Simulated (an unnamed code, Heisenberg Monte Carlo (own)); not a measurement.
# LiMnO2: the spin model worked by hand

Task: from a short table of exchange couplings for LiMnO2, derive the molecular field and what follows from it.

Main program and level: unnamed code; PBEsol with U = 2.4 eV on Mn d; plane-wave spin-polarised DFT, collinear, default PAW files, exchange couplings from one run's states.

In doubt: couplings from runs with rigid moments are approximate, which bears on exchange couplings and what follows from them.

## (1) Set-up

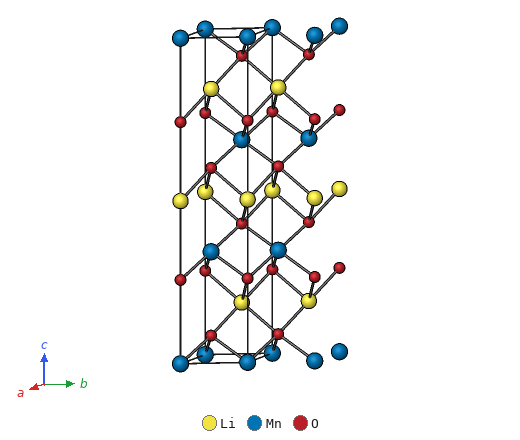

The cell as given, slightly off an axis (lithium yellow, manganese blue, oxygen red). 1×2×1 cells are drawn. This picture shows the conventional cell, with its axes. Bonds to atoms that aren't drawn are left out. Some periodic images of atoms are drawn too.

## (2) The couplings

Contents of input.yaml:

```yaml
crystal:
  lattice:
    - [1.5111172702, 0.8724439627, 4.8833847127]
    - [-1.5111172702, 0.8724439627, 4.8833847127]
    - [0.0, -1.7448879254, 4.8833847127]
  atoms:
    - { symbol: Li, position: [0.5, 0.5, 0.5] }
    - { symbol: Mn, position: [0.0, 0.0, 0.0], spin: 3.6 }
    - { symbol: O, position: [0.25758, 0.25758, 0.25758] }
    - { symbol: O, position: [0.74242, 0.74242, 0.74242] }
magnetization:
  spin_polarized: true
kpoints:
  mp_grid: { grid: [10, 10, 10] }
  band_path:
    path:
      - [0.0, 0.0, 0.0]
      - [0.5, 0.5, 0.5]
      - [0.8120547875, 0.1879452125, 0.5]
      - [0.5, -0.1879452125, 0.1879452125]
      - [0.5, 0.0, 0.0]
      - [0.0, 0.0, 0.0]
      - [0.3439726063, -0.3439726063, 0.0]
    npoints: 11
hamiltonian:
  xc: pbesol
  hubbard:
    sites: [{ species: Mn, l: d, u_eff: 2.4, starting_ns: occupation_matrices }]
scf:
  occupations: { method: fermi_dirac, width: 0.02 }
  lower_state_search: "off"
output:
  write_bands: true
  eigenstates:
    nscf_kmesh: { grid: [10, 10, 10] }
    top_band: c30
    exchange_couplings: { magnetic: [{ species: Mn }] }
checkpoint:
  read: ground.run
```

Launch:

```console
$ dft run input.yaml --threads 2 --pin off --max-ram 5120MiB --backend cpu --events-out ev --progress --plain --runs-dir out
```

Numbers of over 12 decimals in the logs are rounded to 6 here.

Output:

```text
[...]
k-point 0 ↑: bands = [... 11 lower, 5.2291, 6.5858, 6.9308, 6.9308, 6.9907, 9.6089, 9.6089, 12.6215, ... 2 higher]
  k-point 1 ↑: bands = [... 11 lower, 5.0808, 6.3023, 6.9256, 7.0121, 7.0819, 9.2818, 9.5431, 13.0834, ... 2 higher]
  k-point 2 ↑: bands = [... 11 lower, 4.8287, 5.9970, 6.7309, 7.0726, 7.0876, 8.8452, 9.4169, 14.1743, ... 2 higher]
  k-point 115 ↓: bands = [... 11 lower, 6.7823, 6.7823, 11.2888, 11.2888, 11.6443, 12.8249, 12.8249, 14.5979, ... 2 higher]
Occupation matrices written to <dir>
[key lines of the parts left out:]
SCF converged after 12 iterations
Magnetization: 4.0000 μB (17.0000 up, 13.0000 down)
Free energy (F): -5194.263660 eV
Fermi energy:    9.159196 eV
```

The job ended after 3 min (2 threads of Arm Neoverse V2, shared host; peak memory 1 GiB).

This run about the ferromagnetic state, at constrained moments, gave the couplings below. The convention is E = −Σ J_ij e_i·e_j over ordered pairs of unit vectors, so every pair counts twice and J > 0 favours parallel moments. The Mn atoms that carry the moments see the same couplings, so one of them stands for all; s is +1 for neighbours whose moment is parallel in this state and −1 for opposed ones.

```
distance (Å)  neighbours z   s  J (meV)
        3.02             6  +1    0.446
        5.19             6  +1    0.116
        5.23             6  +1    0.435
        6.00             6  +1    0.828
        6.04             6  +1     3.59
        6.72            12  +1    0.343
        7.96            12  +1   0.0268
        8.00            12  +1  -0.0147
        8.52             6  +1    0.238
```

Shells beyond 8.52 Å are left out: from this cut on the running sum stays, over the next shells, within 2.5 % of the sum out to 11.6 Å, so closeness to the program's value is partly built in; the exercise shows the formula.

## (3) The molecular field

Replace the neighbours of one spin by their thermal mean, ⟨e_j⟩ = s_j m ẑ. Since each pair enters the energy twice, the spin feels E = −h e_z with h = 2 J₀ m and J₀ = Σ z s J. A classical unit vector in this field has m = L(h/k_BT), and the Langevin function starts as L(x) ≈ x/3. A solution with m ≠ 0 first appears where 2 J₀/(3 k_BT) = 1.

| distance (Å) | z × s × J | term (meV) | running J₀ (meV) | 2 J₀/3k_B (K) |
| --- | --- | --- | --- | --- |
| 3.02 | 6 × (+1) × (0.446) | 2.68 | 2.68 | 20.7 |
| 5.19 | 6 × (+1) × (0.116) | 0.696 | 3.37 | 26.1 |
| 5.23 | 6 × (+1) × (0.435) | 2.61 | 5.98 | 46.3 |
| 6.00 | 6 × (+1) × (0.828) | 4.97 | 10.9 | 84.7 |
| 6.04 | 6 × (+1) × (3.59) | 21.5 | 32.5 | 251 |
| 6.72 | 12 × (+1) × (0.343) | 4.12 | 36.6 | 283 |
| 7.96 | 12 × (+1) × (0.0268) | 0.322 | 36.9 | 286 |
| 8.00 | 12 × (+1) × (-0.0147) | -0.176 | 36.8 | 284 |
| 8.52 | 6 × (+1) × (0.238) | 1.43 | 38.2 | 295 |

With k_B = 0.08617 meV/K: T = 2 × 38.18 / (3 × 0.08617) = 295 K. The program, summing all shells, gives 295 K.

## (4) A magnon energy

A small precession e_i ∝ exp(iq·R_i) about the ferromagnet obeys ħω(q) = (2g/μ)[J(0) − J(q)], without damping, with g = 2, μ = 3.995 the moment in Bohr magnetons that a rotation carries, and J(q) = Σ J cos(q·R). At the point S0, q = (0.344, -0.344, 0.000) in fractions of the reciprocal vectors:

| distance (Å) | z | Σ cos(q·R) | (z − Σ cos) × J (meV) |
| --- | --- | --- | --- |
| 3.02 | 6 | -2.99 | 4.01 |
| 5.19 | 6 | -0.23 | 0.722 |
| 5.23 | 6 | 5.92 | 0.0351 |
| 6.00 | 6 | 0.48 | 4.57 |
| 6.04 | 6 | -2.94 | 32.1 |
| 6.72 | 12 | 0.17 | 4.06 |
| 7.96 | 12 | -1.15 | 0.353 |
| 8.00 | 12 | -5.82 | -0.262 |
| 8.52 | 6 | -0.85 | 1.63 |

The sum is 47.2 meV, so ħω = 4 × 47.21 / 3.995 = 47.3 meV. The program's branch has 47.3 meV there.

## (5) Energies of other orders

The energy of a collinear order is −Σ z s J a spin, with the signs s of that order. Summed by program over every pair out to 11.6 Å, against the free energies of self-consistent runs at a smearing of 0.02 eV (meV a magnetic atom, above «ferro +»; q in fractions of the reciprocal vectors of the smallest cell; some runs did not keep their typed orbital occupations):

| typed order | from the couplings | self-consistent | largest moment (μB) |
| --- | --- | --- | --- |
| antiferro q=(0,1/2,1/2) +− | 13.5 | 0.262 | 3.49 |
| antiferro q=(0,0,1/2) +− | 22.9 | 3.38 | 3.48 |
| antiferro q=(1/2,1/2,1/2) +− | 22.9 | 32.8 | 3.55 |

## (6) Outcome

- J₀ from the table: 38.2 meV
- mean-field temperature by hand: 295 K
- mean-field temperature of the program: 295 K
- magnon at S0, by hand and by the program: 47.3 and 47.3 meV

In words: The table gives J₀ = 38.2 meV and a mean-field temperature of 295 K, 0.0014 % from the program's value. Summed by distance, the neighbours at 6.04 Å support the order most, with 21.5 meV. The couplings miss the energies of the other orders by up to 5058 %; leaving out the last 1 Å of pairs moves the sums by up to 0.185 meV. Fluctuations lower the estimate: 258 K by Tyablikov, 236 K by Monte Carlo (own code), smoothed heat-capacity peak and 261 K by its susceptibility peak, against 295 K in mean field.

To bear in mind: In sibling runs with other settings (the kind of rotation and the functional; 1 of 4 at rigid moments) the mean-field temperature, where this order stays the lowest by its couplings, runs from 261 to 310 K. This exercise is set only for crystals whose listed pairs give the program's mean-field value within 4 %, so that agreement is no test of the method. Temperatures are for classical spins of fixed length. The cell is a computed entry of a database, at its computed volume; whether it is the phase that this substance takes at low temperature was not checked, so the results belong to this structure alone. The program's own search for lower states was off in the run that this rests on. This state has no gap, for one spin at least. Whether the real crystal is a metal was not checked: correlation or a distortion that this level or cell lacks can open a gap in such compounds, and a U can create order in a metal.

[Logs and program files are shortened in this print: banners, set-up blocks, solver, clock and traceback lines can be left out without a mark of their own.]

[Logs are printed without paths, hosts, clocks, repeated set-up lines and the standing remarks that a program may print on its own settings, such as how far it seeks lower states.]

[Hosts, paths, dates, database ids (printed as entryN), source tags and the programs' standing remarks are cut or masked in the printed files.]

[Where a cell is said to come from a database of computed structures, the database is the Materials Project.]
